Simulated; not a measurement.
# Ca_Al (+1) in a 80-atom cell of Al2O3 (R-3c), part 2 of 2

One charge state (+1) of a substitutional impurity in Al2O3 (R-3c), run in a cell of 80 host atoms with 1 Al taken out and 1 Ca put in.

Plane-wave PAW DFT, PBEsol; relaxation and single points of a defect supercell at fixed charge in a uniform background.

So far. Step 2 (Relaxing the atoms, PBEsol): After 80 cycles the residual stands at 0.020, against 0.020 at cycle 41 and a least value of 0.0019. The cap of 80 cycles in the input ended the loop.

## Step 4: Single point

Level of this step: plane-wave PAW DFT, PBEsol; single point of a charged defect supercell on the structure relaxed with PBEsol; PAW set soft_1.

Defect states can disperse in a cell of this size, so the energy is taken again at a 2×2×2 shifted mesh, on the relaxed structure. This run also reports how far each state near the gap is spread.

The sampling is now a 2×2×2 shifted mesh.

qp1.point/input.yaml

```yaml
crystal:
  checkpoint: "../qp1.relax_smeared.run"
  host: checkpoint
total_charge: 1
basis:
  ecutwfc: 420
  xc_grid: 2
hamiltonian:
  xc: pbesol
  pseudopotentials: { kind: paw, paw: { folder: soft_1 }, xc_functional: pbe }
kpoints:
  mp_grid: { grid: [2, 2, 2], shift: [0.5, 0.5, 0.5] }
scf:
  occupations: { method: fermi_dirac, width: 0.01 }
  max_iter: 80
output:
  forces: true
  eigenvalues: true
  charged_corrections:
    epsilon: [3.29, 3.29, 3.26]
    static_epsilon: [9.66, 9.66, 11.75]
    defect_position: [0.426023, 0.426023, 0.426023]
  eigenstates: { localisation: true }
  populations: true
  band_densities: [{ bands: [v1, v1] }, { bands: [c1, c1] }]
  write_density: true
  write_potential: true
  volumetric_format: npy
checkpoint:
  read: "../qp1.relax_smeared.run"
  write: "../qp1.point.run"
  compress: false
  write_wavefunctions: false
  write_every: 100000
```

On the command line:

```sh
> dft run input.yaml --threads 4 --pin off --max-ram 7536MiB --backend cpu --events-out ev --progress --plain --runs-dir out
```

Numbers of over 12 decimals in the logs are rounded to 6 here.

Log:

```text
[...]
crystal.checkpoint: the structure is that of <dir>, a `relax` run, at its step 7: its result, under pbesol at a charge of 1 e; 80 atoms read, 0 with a starting moment; crystal.structure_sha256 for this input is
[...]
Crystal: 80 atoms, lattice volume = 684.717 Å³
Basis set: ecut = 420 eV, 13355 PW (Γ), exchange–correlation on 144×144×144 points (8 copies of the dense FFT grid, shifted against one another)
Bands: 275, of which v1, the nominal top of the filled ones, is band 195 counted from 1 (194 counted from 0)
Symmetry: 1 space group operations
[...]
k-points: 4 of 8 (time reversal used)
[...]
Stability of the state it starts from, as read at its close in the unpolarized treatment: not read negative (Ritz values of 1 − χ₀K, real part plus size of imaginary part, from 1.2 to 2.8, by its mixing steps under no symmetry)
[...]
iter 1 solved again at ethr=4.28e-6 eV; its pass at ethr=3.10e-3 eV (dr2=1.67e-2 eV) is discarded
[...]
SCF iter   7: F=-45103.487329 eV  HF=-45103.487329 eV  |F-HF|=3.44e-8  |Δ(HF+E_count)|=   2.79e-8  Δρ=2.51e-6  dr2=4.67e-8  ethr=2.56e-11  ⟨swp⟩=19.2  Hψ=8023  notcnv=0
SCF 1 converged in 7 iterations: F = -45103.487329 eV  dr2 = 4.67e-8
[...]
SCF converged after 7 iterations
Free energy (F): -45103.487329 eV
[...]
Internal energy: -45103.475793 eV  (E = F + TS)
E sigma→0 (E₀):  -45103.481561 eV
Entropy (-TS):   -0.011537 eV (-0.144 meV/atom)
Fermi energy:    7.694250 eV
[...]
--- Forces (eV/Å), atoms counted from 1 ---
  atom   1  Al    -0.00075260     0.00012158     0.10165156
  atom   2  Ca     0.00089757     0.00186780    -0.07039081
  [... 15 atoms left out ...]
  atom  18  O     -0.02175240    -0.04508992    -0.00880573
  [... 1 atom left out ...]
  atom  20  O     -0.02313364     0.01848571     0.01398238
  [... 4 atoms left out ...]
  atom  25  O     -0.02814335     0.04125647    -0.00864232
  atom  26  O      0.02723385     0.01206294     0.01365320
  [... 6 atoms left out ...]
  atom  33  Al    -0.00544828     0.01390063     0.00065051
  [... 13 atoms left out ...]
  atom  47  O      0.05044422     0.00340927    -0.00809022
  [... 1 atom left out ...]
  atom  49  O     -0.00449401    -0.03018936     0.01357227
  [... 13 atoms left out ...]
  atom  63  Al     0.01697342    -0.00243469    -0.00299347
  [... 17 atoms left out ...]
  max |Σ_I F_I| component: 8.23e-5 eV/Å
[...]
F Makov-Payne    = n/a  (the rows are of the electrons' constant alone; dft place-levels tells what screens the charge)
[...]
--- Band table (eV) ---
[...]
[... further k-points left out ...]
--- Löwdin populations: 80 sites ---
  site symbol       q [e]
     0     Al      1.7768
     1     Ca      8.1251
  [... 15 atoms left out ...]
    17      O      6.7841
  [... 1 atom left out ...]
    19      O      6.7964
  [... 4 atoms left out ...]
    24      O      6.7840
    25      O      6.7967
  [... 6 atoms left out ...]
    32     Al      1.7696
  [... 13 atoms left out ...]
    46      O      6.7839
  [... 1 atom left out ...]
    48      O      6.7966
  [... 13 atoms left out ...]
    62     Al      1.7696
  [... 17 atoms left out ...]
  spilling = 0.008192 (of n_electrons = 390.000000)
--- Band densities, each state counted as filled ---
  window                                       electrons  max residual (eV)  cut levels
  bands: [v1, v1]                               2.000000             4.7e-8           0
  bands: [c1, c1]                               2.000000             3.7e-7           0
```

The job ended after 74 s (4 threads of Arm Neoverse V1, shared host; peak memory 3.6 GiB).

Under PBEsol at a 2×2×2 shifted mesh the largest force component on this structure is 0.10 eV/Å, so it isn't at rest in these settings.

States next to the filling edge at the first k-point, on the run's own zero (eigenstates.tsv). The participation number counts the atoms that a state is spread over, of 80; bands count from 0.

```tsv
spin	band	energy (eV)	occupation	participation	largest share on	share
both	188	7.367	2.00	37.3	O49	0.06
both	189	7.376	2.00	32.7	O58	0.07
both	190	7.409	2.00	39.8	O59	0.04
both	191	7.463	2.00	34.3	O25	0.05
both	192	7.537	2.00	44.5	O6	0.04
both	193	7.568	2.00	17.6	O25	0.12
both	194	7.719	0.15	24.9	O26	0.07
both	195	7.758	0.00	21.1	O20	0.08
both	196	14.075	0.00	78.4	O38	0.02
both	197	15.529	0.00	75.7	Ca2	0.03
both	198	15.836	0.00	3.6	Ca2	0.52
```

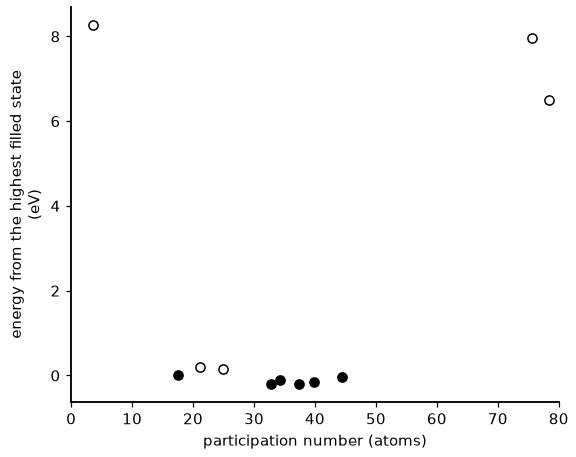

States next to the filling edge at the first k-point: energy against spread. Filled marks are occupied, open marks empty.

Valence electrons by atom (Löwdin), nearest atoms first, with the excess over far atoms of the same element, which can also hold differences between inequivalent host sites (the log counts sites from 0):

```tsv
atom	distance from the centre (Å)	electrons	excess
Ca2	0.26	8.125	-
O25	2.09	6.784	0.022
O47	2.09	6.784	0.022
O18	2.09	6.784	0.022
O26	2.17	6.797	0.034
O20	2.18	6.796	0.034
O49	2.18	6.797	0.034
Al1	2.62	1.777	0.042
```

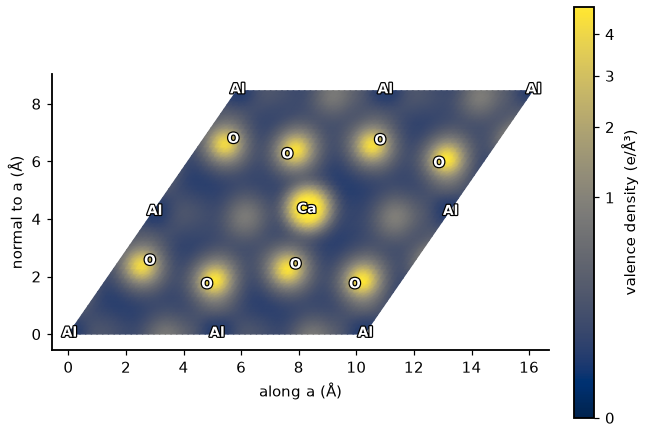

Valence density in the ac plane at fractional y = 0.426, through the centre, with atoms of Ca and O and Al within 0.45 Å of it. It is the smooth field of the valence electrons, not physical close to the nuclei. The colour scale is stretched toward low values.

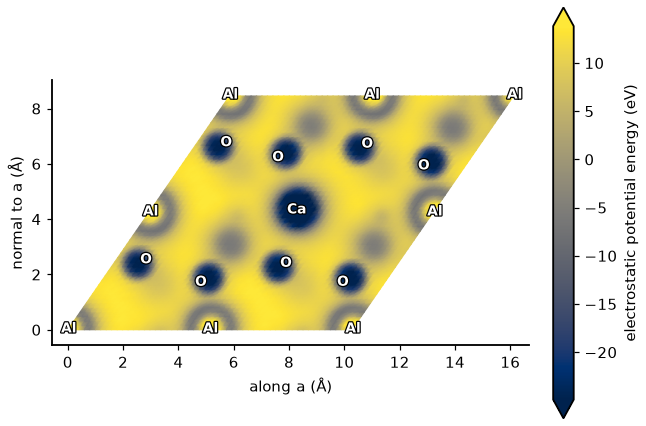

Electrostatic potential energy in the ac plane at fractional y = 0.426, through the centre, with atoms of Ca and O and Al within 0.45 Å of it. With pseudopotentials it is smooth inside the atoms' cores, unlike the true potential.

From the caveats of place-levels on the PBEsol run of this state at a 2×2×2 shifted mesh, each cut to its opening words:

- charge +1: it parts from the run at its places by a charge that spreads by about 2.5 Å along one vector (1.4 Å or more is wide), by its potential at epsilon [3.29, 3.29, [...]
- charge +1: its alignment with the host at atomic sites is doubtful: the mean over the far sites moves by -0.0545 eV from their farther parts to their nearer, more than [...]
- charge +1: its displacements don't fall off away from the defect: farther atoms stand 0.019 Å off the host's places

## Step 5: What came out

```json
{
 "charge": "+1",
 "total moment": "none, the run has no spin polarisation",
 "energy over the lowest state of this charge, uncorrected": "0.09 eV",
 "energy gained in the first finished relaxation of this state as set up": "5.91 eV, from the randomly displaced start",
 "largest displacement from the ideal sites": "0.33 Å",
 "neighbours of Ca2": "O 2.08, O 2.08, O 2.08, O 2.27, O 2.27, O 2.27 Å",
 "correction by place-levels, image charge and alignment (PBEsol)": "0.28 eV",
 "move of Ca2 off its site": "0.26 Å",
 "states at the filling edge": "filled in part"
}
```

What this shows: At charge +1 the cell relaxes by 5.91 eV from its start (a figure that depends in part on that start) in its first finished relaxation; after the last one (PBEsol) atoms stand up to 0.33 Å from the ideal sites. place-levels (PBEsol) holds charge +1 at 2 μB (lowest) and 0 μB (0.09 eV over the lowest), and puts (+1/0) at 0.02 eV above the valence top, with a gap of 6.04 eV. Another run of this charge, with another spin or start, lies 0.09 eV lower under PBEsol at a 2×2×2 shifted mesh, a margin that sampling or further relaxation can turn. The energy fell by 5.914 eV from the randomly displaced start; against the sites as typed, O20 ends farthest off, by 0.33 Å, once the mean shift is taken out. Under PBEsol at a 2×2×2 shifted mesh, some levels at the filling edge are filled in part, under a smearing of 0.01 eV. Fixed occupations did not converge here, and a width of 0.01 eV did. Keep in mind: PBEsol makes the gap too small and tends to spread out bound carriers; force components of up to 0.10 eV/Å remain in a run at the final settings.

[Logs are printed without paths, hosts, clocks, repeated set-up lines and the standing remarks that a program may print on its own settings, such as how far it seeks lower states.]

[Hosts, paths, dates, database ids (printed as entryN), source tags and the programs' standing remarks are cut or masked in the printed files.]

[A defect's name tells the site on which it was built; relaxed atoms can leave that site.]

[For some hosts the program warned that the k-mesh of the response run may be too coarse for force constants and the static dielectric constant; such warnings are not shown here.]
